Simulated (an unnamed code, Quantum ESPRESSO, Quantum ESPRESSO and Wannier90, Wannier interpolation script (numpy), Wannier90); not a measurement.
## Spin Hall response of HfBe2

Wanted: a Wannier model of HfBe2 with spin–orbit coupling and its spin Hall conductivity.

Method: PBE, plane waves, spinors with spin–orbit coupling; Wannier interpolation, in Quantum ESPRESSO and Wannier90.

## 1. The starting structure

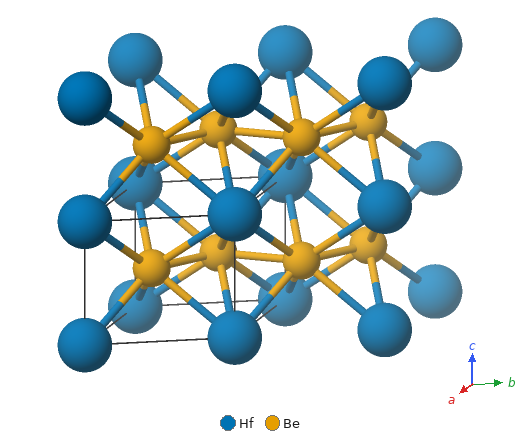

The starting structure, seen slightly off an axis (hafnium blue, beryllium orange). 1×2×2 cells are drawn. Some periodic images of atoms are drawn too.

The cell is taken from the Materials Project. The cell comes from a database of computed structures and need not be a phase that has been made.

## 2. SCF on spinors

A spin Hall current needs spin–orbit coupling here, so the states are spinors from the start. The run fixes the density and the energy scale for the windows of the Wannier step.

scf.in reads:

```
&control
  calculation = 'scf', prefix = 'w', outdir = './tmp', pseudo_dir = './pseudo'
/
&system
  ibrav = 0, nat = 3, ntyp = 2
  ecutwfc = 75
  occupations = 'smearing', smearing = 'fd', degauss = 0.003675
  nbnd = 49
  noncolin = .true., lspinorb = .true.
/
&electrons
  conv_thr = 1e-09, mixing_beta = 0.4, mixing_mode = 'plain', electron_maxstep = 100
/
CELL_PARAMETERS angstrom
 3.77950133 0.00000000 0.00000000
 -1.88975067 3.27314417 0.00000000
 0.00000000 0.00000000 3.16995820
ATOMIC_SPECIES
 Hf 1.0 Hf.upf
 Be 1.0 Be.upf
ATOMIC_POSITIONS crystal
 Hf 0.00000000 0.00000000 0.00000000
 Be 0.33333333 0.66666667 0.50000000
 Be 0.66666667 0.33333333 0.50000000
K_POINTS automatic
 6 6 7 0 0 0
```

Started as:

```
$ OMP_NUM_THREADS=1 mpirun -n 4 pw.x -nk 4 -in scf.in > scf.out
```

Output:

```text
[excerpt: banner, timings and solver notes left out]
Program PWSCF v.7.5 starts
     bravais-lattice index     =            0
     lattice parameter (alat)  =       7.1422  a.u.
     unit-cell volume          =     264.6365 (a.u.)^3
     number of atoms/cell      =            3
     number of atomic types    =            2
     number of electrons       =        20.00
     number of Kohn-Sham states=           49
     kinetic-energy cutoff     =      75.0000  Ry
     charge density cutoff     =     300.0000  Ry
     scf convergence threshold =      1.0E-09
     mixing beta               =       0.4000
     number of iterations used =            8  plain     mixing
     Exchange-correlation= PBE
                           (   1   4   3   4   0   0   0)
     Non magnetic calculation with spin-orbit
     celldm(1)=   7.142222  celldm(2)=   0.000000  celldm(3)=   0.000000
     celldm(4)=   0.000000  celldm(5)=   0.000000  celldm(6)=   0.000000
     crystal axes: (cart. coord. in units of alat)
               a(1) = (   1.000000   0.000000   0.000000 )
               a(2) = (  -0.500000   0.866025   0.000000 )
               a(3) = (   0.000000   0.000000   0.838724 )
     reciprocal axes: (cart. coord. in units 2 pi/alat)
               b(1) = (  1.000000  0.577350 -0.000000 )
               b(2) = (  0.000000  1.154701  0.000000 )
               b(3) = (  0.000000 -0.000000  1.192287 )
     PseudoPot. # 1 for Hf read from file:
     ./pseudo/Hf.upf
     Pseudo is Norm-conserving + core correction, Zval = 12.0
     Generated using ONCVPSP code by D. R. Hamann
     PseudoPot. # 2 for Be read from file:
     ./pseudo/Be.upf
     Pseudo is Norm-conserving, Zval =  4.0
     Generated using ONCVPSP code by D. R. Hamann
     atomic species   valence    mass     pseudopotential
     Hf               12.00     1.00000     Hf( 1.00)
     Be                4.00     1.00000     Be( 1.00)
     24 Sym. Ops., with inversion, found
   Cartesian axes
     site n.     atom                  positions (alat units)
         1        Hf     tau(   1) = (   0.0000000   0.0000000   0.0000000  )
         2        Be     tau(   2) = (  -0.0000000   0.5773503   0.4193620  )
         3        Be     tau(   3) = (   0.5000000   0.2886751   0.4193620  )
     number of k points=    28  Fermi-Dirac smearing, width (Ry)=  0.0037
                       cart. coord. in units 2pi/alat
        k(    1) = (   0.0000000   0.0000000   0.0000000), wk =   0.0039683
[... cut ...]
   -16.9922 -16.9922 -16.7750 -16.7750   6.8732   6.8732   7.1660   7.1660
     7.2099   7.2099  11.8455  11.8455  11.8704  11.8704  13.2806  13.2806
    15.1575  15.1575  15.2587  15.2587  20.3205  20.3205  20.3743  20.3743
    20.5214  20.5214  22.6147  22.6147  22.7723  22.7723  24.3853  24.3853
    25.8942  25.8942  26.0555  26.0555  26.3317  26.3317  30.4771  30.4771
    32.2589
          k = 0.3333 0.5774 0.3407 (  2904 PWs)   bands (ev):
   -87.6749 -87.6749 -87.6749 -87.6749 -50.2641 -50.2641 -24.6197 -24.6197
   -16.9623 -16.9623 -16.9192 -16.9192   7.0430   7.0430   7.2550   7.2550
     8.4313   8.4313  10.5410  10.5410  10.6035  10.6035  14.1227  14.1227
    16.2993  16.2993  16.4324  16.4324  18.5186  18.5186  19.2666  19.2666
    19.4580  19.4580  23.0123  23.0123  23.0815  23.0815  23.7087  23.7087
    26.7533  26.7533  27.6738  27.6738  27.9878  27.9878  30.2377  30.2377
    31.5003
          k = 0.3333 0.5774 0.5110 (  2925 PWs)   bands (ev):
   -87.6752 -87.6752 -87.6752 -87.6752 -50.2571 -50.2571 -24.6419 -24.6419
   -17.0297 -17.0297 -16.9382 -16.9382   7.1926   7.1926   7.2656   7.2656
     9.5366   9.5366   9.9488   9.9488  10.0643  10.0643  14.1697  14.1697
    16.9428  16.9428  17.1288  17.1288  18.3039  18.3039  18.7768  18.7768
    18.8077  18.8077  22.2092  22.2092  22.9709  22.9709  23.0109  23.0109
    27.1622  27.1622  28.3065  28.3065  28.5693  28.5693  28.7678  28.7678
    33.5292
     the Fermi energy is    10.7401 ev
!    total energy              =    -168.92673964 Ry
     estimated scf accuracy    <          9.8E-10 Ry
     smearing contrib. (-TS)   =      -0.00120047 Ry
     internal energy E=F+TS    =    -168.92553917 Ry
     The total energy is F=E-TS. E is the sum of the following terms:
     one-electron contribution =     -52.73046054 Ry
     hartree contribution      =      23.35184892 Ry
     xc contribution           =     -38.36711332 Ry
     ewald contribution        =    -101.17981423 Ry
     convergence has been achieved in   8 iterations
     XML data file, charge density, pseudopotentials, collected wavefunctions
     Called by init_run:
     Called by electrons:
     Called by c_bands:
     Called by *egterg:
     Called by h_psi:
                                        0.00s GPU  (     272 calls)
     General routines
     Parallel routines
=------------------------------------------------------------------------------=
   JOB DONE.
=------------------------------------------------------------------------------=
=------------------------------------------------------------------------------=
   JOB DONE.
=------------------------------------------------------------------------------=
```

It took 32 s on 4 MPI ranks of Arm Neoverse V1, shared host; 2.2 min of CPU time.

Read from the output:

- Fermi energy: 10.74 eV

The run, held to time reversal, converged; its Fermi energy lies at 10.74 eV on this program's zero.

## 3. Reference path

A path that lies mostly off the mesh serves as the test of the interpolation.

bands.in reads:

```
&control
  calculation = 'bands', prefix = 'w', outdir = './tmp', pseudo_dir = './pseudo', verbosity = 'low'
/
&system
  ibrav = 0, nat = 3, ntyp = 2
  ecutwfc = 75
  occupations = 'smearing', smearing = 'fd', degauss = 0.003675
  nbnd = 49
  noncolin = .true., lspinorb = .true.
/
&electrons
  conv_thr = 1e-09, mixing_beta = 0.4, mixing_mode = 'plain', electron_maxstep = 100, diago_full_acc = .true.
/
CELL_PARAMETERS angstrom
 3.77950133 0.00000000 0.00000000
 -1.88975067 3.27314417 0.00000000
 0.00000000 0.00000000 3.16995820
ATOMIC_SPECIES
 Hf 1.0 Hf.upf
 Be 1.0 Be.upf
ATOMIC_POSITIONS crystal
 Hf 0.00000000 0.00000000 0.00000000
 Be 0.33333333 0.66666667 0.50000000
 Be 0.66666667 0.33333333 0.50000000
K_POINTS crystal_b
6
 0.00000000 0.00000000 0.00000000 10
 0.50000000 -0.00000000 0.00000000 10
 0.33333333 0.33333333 0.00000000 10
 0.00000000 0.00000000 0.00000000 10
 0.00000000 0.00000000 0.50000000 10
 0.50000000 -0.00000000 0.50000000 10
```

Started as:

```
$ OMP_NUM_THREADS=1 mpirun -n 4 pw.x -nk 4 -in bands.in > bands.out
```

Output:

```text
[excerpt: banner, timings and solver notes left out]
[banner, memory and clock lines left out]
     bravais-lattice index     =            0
     lattice parameter (alat)  =       7.1422  a.u.
     unit-cell volume          =     264.6365 (a.u.)^3
     number of atoms/cell      =            3
     number of atomic types    =            2
     number of electrons       =        20.00
     number of Kohn-Sham states=           49
     kinetic-energy cutoff     =      75.0000  Ry
     charge density cutoff     =     300.0000  Ry
     Exchange-correlation= PBE
[...]
-87.6776 -87.6776 -87.6720 -87.6720 -50.2569 -50.2569 -24.6430 -24.6430
   -17.0521 -17.0521 -16.9157 -16.9157   6.5877   6.5877   8.8072   8.8072
     9.0479   9.0479   9.0687   9.0687  10.1105  10.1105  15.2426  15.2426
    15.6956  15.6956  17.5660  17.5660  18.6742  18.6742  19.4102  19.4102
    19.4627  19.4627  20.0346  20.0346  23.0791  23.0791  23.3314  23.3314
    25.8523  25.8523  25.8801  25.8801  30.0219  30.0219  32.4971  32.4971
    33.1314
     XML data file, pseudopotentials, collected wavefunctions
                                        0.00s GPU  (     702 calls)
                                        0.00s GPU  (     702 calls)
```

The job ended after 55 s (4 MPI ranks; 3.6 min of CPU time).

## 4. States on the Wannier mesh

This interface needs every point of a uniform mesh, without symmetry, and many empty states for the outer window.

nscf.in reads:

```
&control
  calculation = 'nscf', prefix = 'w', outdir = './tmp', pseudo_dir = './pseudo', verbosity = 'low'
/
&system
  ibrav = 0, nat = 3, ntyp = 2
  ecutwfc = 75
  occupations = 'smearing', smearing = 'fd', degauss = 0.003675
  nbnd = 82
  noncolin = .true., lspinorb = .true.
  nosym = .true., noinv = .true.
/
&electrons
  conv_thr = 1e-09, mixing_beta = 0.4, mixing_mode = 'plain', electron_maxstep = 100, diago_full_acc = .true.
/
CELL_PARAMETERS angstrom
 3.77950133 0.00000000 0.00000000
 -1.88975067 3.27314417 0.00000000
 0.00000000 0.00000000 3.16995820
ATOMIC_SPECIES
 Hf 1.0 Hf.upf
 Be 1.0 Be.upf
ATOMIC_POSITIONS crystal
 Hf 0.00000000 0.00000000 0.00000000
 Be 0.33333333 0.66666667 0.50000000
 Be 0.66666667 0.33333333 0.50000000
K_POINTS crystal
64
 0.0000000000 0.0000000000 0.0000000000 0.01562500
 0.0000000000 0.0000000000 0.2500000000 0.01562500
 0.0000000000 0.0000000000 0.5000000000 0.01562500
 ... (the rest of the uniform mesh)
```

Started as:

```
$ OMP_NUM_THREADS=1 mpirun -n 4 pw.x -nk 4 -in nscf.in > nscf.out
```

Output:

```text
[excerpt: banner, timings and solver notes left out]
[banner, memory and clock lines left out]
     bravais-lattice index     =            0
     lattice parameter (alat)  =       7.1422  a.u.
     unit-cell volume          =     264.6365 (a.u.)^3
     number of atoms/cell      =            3
     number of atomic types    =            2
     number of electrons       =        20.00
     number of Kohn-Sham states=           82
     kinetic-energy cutoff     =      75.0000  Ry
     charge density cutoff     =     300.0000  Ry
[...]
31.7563  31.7563  32.0417  32.0417  33.3496  33.3496  35.4722  35.4722
    36.5655  36.5655  36.9153  36.9153  38.8620  38.8620  41.2366  41.2366
    41.5299  41.5299  42.3290  42.3290  42.5509  42.5509  44.1272  44.1272
    45.4763  45.4763  46.8202  46.8202  47.4376  47.4376  47.7427  47.7427
    49.4931  49.4931
     the Fermi energy is    10.8525 ev
     (compare with:    10.7401 eV, computed in scf)
     XML data file, pseudopotentials, collected wavefunctions
                                        0.00s GPU  (     573 calls)
                                        0.00s GPU  (     573 calls)
```

Elapsed: 1.9 min, on 4 MPI ranks.

## 5. The interface to Wannier90

Overlaps between neighbouring points give spreads and the position operator; the spin matrices serve the spin current.

pw2wan.in reads:

```
&inputpp
  outdir = './tmp', prefix = 'w', seedname = 'w'
  write_mmn = .true., write_amn = .true., write_spn = .true., spn_formatted = .true.
/
```

Started as:

```
$ OMP_NUM_THREADS=1 mpirun -n 4 pw2wannier90.x -in pw2wan.in > pw2wannier90.out
```

Output:

```text
[excerpt: banner, timings and solver notes left out]
[banner, memory and clock lines left out]
     Reading nscf_save data
     ./tmp/w.save/
     IMPORTANT: XC functional enforced from input :
     Exchange-correlation= PBE
                           (   1   4   3   4   0   0   0)
     Any further DFT definition will be discarded
     Please, verify this is what you really want
     Reading collected, re-writing distributed wavefunctions
      Spin CASE ( non-collinear )
  Wannier mode is: standalone
  -----------------
  *** Reading nnkp
  -----------------
[...]
0.000000    0.000000    0.000000  1  1  1    1.000000
[... cut ...]
  *** Compute  A projections
  Number of local k points =       64
  AMN calculated
  ---------------
  *** Compute  M
  ---------------
  Number of local k points =       64
  MMN calculated
  ------------------
  *** Compute  Spin
  ------------------
  Number of local k points =       64
  SPIN calculated
  *** Orbital terms are not computed
  *** SHC terms are not computed
  ----------------
  *** Write bands
  ----------------
  *** Plot info is not printed
  *** Parity info is not printed
  ------------
  *** Stop pp
  ------------
     Internal routines:
     Internal routines:
```

It took 30 s on 4 MPI ranks.

## 6. Wannier90

The subspace is chosen for smoothness across the zone with the frozen states kept; with no localisation steps the functions are the projections of the trial orbitals on that subspace.

w.win reads:

```
num_wann = 34
num_bands = 70
exclude_bands = 1-12
dis_win_max = 46.69
dis_froz_max = 13.74
dis_num_iter = 100
dis_conv_tol = 1e-7
dis_mix_ratio = 0.8
num_iter = 0
conv_tol = 1e-6
conv_window = 4
num_print_cycles = 50
guiding_centres = true
spinors = true
spn_formatted = true
write_u_matrices = true
begin projections
f=0.000000,0.000000,0.000000:s;p;d
f=0.333333,0.666667,0.500000:s;p
f=0.666667,0.333333,0.500000:s;p
end projections
begin unit_cell_cart
ang
 3.77950133 0.00000000 0.00000000
 -1.88975067 3.27314417 0.00000000
 0.00000000 0.00000000 3.16995820
end unit_cell_cart
begin atoms_frac
Hf 0.00000000 0.00000000 0.00000000
Be 0.33333333 0.66666667 0.50000000
Be 0.66666667 0.33333333 0.50000000
end atoms_frac
mp_grid = 4 4 4
begin kpoints
 0.0000000000 0.0000000000 0.0000000000
 0.0000000000 0.0000000000 0.2500000000
 0.0000000000 0.0000000000 0.5000000000
 ... (the rest of the uniform mesh)
end kpoints
```

Started as:

```
$ OMP_NUM_THREADS=1 mpirun -n 4 wannier90.x w > wannier90.out
```

Output:

```text
[excerpt: banners, tables of k-points and intermediate centres left out]
                                    SYSTEM
                                    ------
                              Lattice Vectors (Ang)
                    a_1     3.779501   0.000000   0.000000
                    a_2    -1.889751   3.273144   0.000000
                    a_3     0.000000   0.000000   3.169958
                   Unit Cell Volume:      39.21509  (Ang^3)
                        Reciprocal-Space Vectors (Ang^-1)
                    b_1     1.662438   0.959809  -0.000000
                    b_2     0.000000   1.919618   0.000000
                    b_3     0.000000  -0.000000   1.982104
 *----------------------------------------------------------------------------*
 |   Site       Fractional Coordinate          Cartesian Coordinate (Ang)     |
 +----------------------------------------------------------------------------+
 | hf   1   0.00000   0.00000   0.00000   |    0.00000   0.00000   0.00000    |
 | be   1   0.33333   0.66667   0.50000   |   -0.00000   2.18210   1.58498    |
 | be   2   0.66667   0.33333   0.50000   |    1.88975   1.09105   1.58498    |
 *----------------------------------------------------------------------------*
                                ------------
                                K-POINT GRID
                                ------------
             Grid size =  4 x  4 x  4      Total points =   64
 *---------------------------------- MAIN ------------------------------------*
 |  Number of Wannier Functions               :                34             |
 |  Number of Objective Wannier Functions     :                34             |
[... cut ...]
  WF centre and spread    2  ( -0.000000,  0.000000,  0.000000 )     2.38728660
  WF centre and spread    3  ( -0.000000,  0.000000, -0.000000 )     2.53524990
  WF centre and spread    4  ( -0.000000, -0.000000, -0.000000 )     2.53524990
  WF centre and spread    5  (  0.000000, -0.000000,  0.000000 )     2.53575230
  WF centre and spread    6  (  0.000000, -0.000000, -0.000000 )     2.53575230
  WF centre and spread    7  (  0.000000, -0.000000,  0.000000 )     2.53574411
  WF centre and spread    8  (  0.000000, -0.000000,  0.000000 )     2.53574411
  WF centre and spread    9  ( -0.000000,  0.000000, -0.000000 )     1.40234510
  WF centre and spread   10  ( -0.000000, -0.000000,  0.000000 )     1.40234510
  WF centre and spread   11  (  0.000000, -0.000000, -0.000000 )     1.24601612
  WF centre and spread   12  ( -0.000000, -0.000000, -0.000000 )     1.24601612
  WF centre and spread   13  (  0.000000,  0.000000, -0.000000 )     1.24601584
  WF centre and spread   14  ( -0.000000,  0.000000, -0.000000 )     1.24601584
  WF centre and spread   15  ( -0.000000, -0.000000, -0.000000 )     1.50036209
  WF centre and spread   16  (  0.000000,  0.000000,  0.000000 )     1.50036209
  WF centre and spread   17  (  0.000000, -0.000000,  0.000000 )     1.50036289
  WF centre and spread   18  ( -0.000000, -0.000000,  0.000000 )     1.50036289
  WF centre and spread   19  ( -0.000012,  2.182103,  1.584979 )     1.14952129
  WF centre and spread   20  ( -0.000012,  2.182103,  1.584979 )     1.14952129
  WF centre and spread   21  ( -0.000003,  2.182098,  1.584979 )     0.96558404
  WF centre and spread   22  ( -0.000003,  2.182098,  1.584979 )     0.96558404
  WF centre and spread   23  (  0.000009,  2.191772,  1.584979 )     0.99203660
  WF centre and spread   24  (  0.000009,  2.191772,  1.584979 )     0.99203660
  WF centre and spread   25  ( -0.000002,  2.172187,  1.584979 )     0.99203841
  WF centre and spread   26  ( -0.000002,  2.172187,  1.584979 )     0.99203841
  WF centre and spread   27  (  1.889763,  1.091041,  1.584979 )     1.14952128
  WF centre and spread   28  (  1.889763,  1.091041,  1.584979 )     1.14952128
  WF centre and spread   29  (  1.889754,  1.091046,  1.584979 )     0.96558403
  WF centre and spread   30  (  1.889754,  1.091046,  1.584979 )     0.96558403
  WF centre and spread   31  (  1.889742,  1.081372,  1.584979 )     0.99203659
  WF centre and spread   32  (  1.889742,  1.081372,  1.584979 )     0.99203659
  WF centre and spread   33  (  1.889752,  1.100957,  1.584979 )     0.99203839
  WF centre and spread   34  (  1.889752,  1.100957,  1.584979 )     0.99203839
  Sum of centres and spreads ( 15.118005, 26.185153, 25.359666 )    50.17499115
         Spreads (Ang^2)       Omega I      =    28.750492150
        ================       Omega D      =     0.001124718
                               Omega OD     =    21.423374308
    Final Spread (Ang^2)       Omega Total  =    50.174991176
 Writing checkpoint file w.chk... done
 *---------------------------------------------------------------------------*
 |                               PLOTTING                                    |
 *---------------------------------------------------------------------------*
 *===========================================================================*
 *===========================================================================*
 All done: wannier90 exiting
```

Read from the output:

* gauge-invariant spread: 28.75 Å²
* diagonal spread: 0.001125 Å²
* off-diagonal spread: 21.42 Å²
* total spread: 50.17 Å²

(Continued in part 2 of 2.)

[Logs and program files are shortened in this print: banners, set-up blocks, solver, clock and traceback lines can be left out without a mark of their own.]

[Logs are printed without paths, hosts, clocks, repeated set-up lines and the standing remarks that a program may print on its own settings, such as how far it seeks lower states.]

[Hosts, paths, dates, database ids (printed as entryN), source tags and the programs' standing remarks are cut or masked in the printed files.]

[Where a cell is said to come from a database of computed structures, the database is the Materials Project.]

[Lattice constants of own cells that a recipe calls measured were typed without a cited source.]
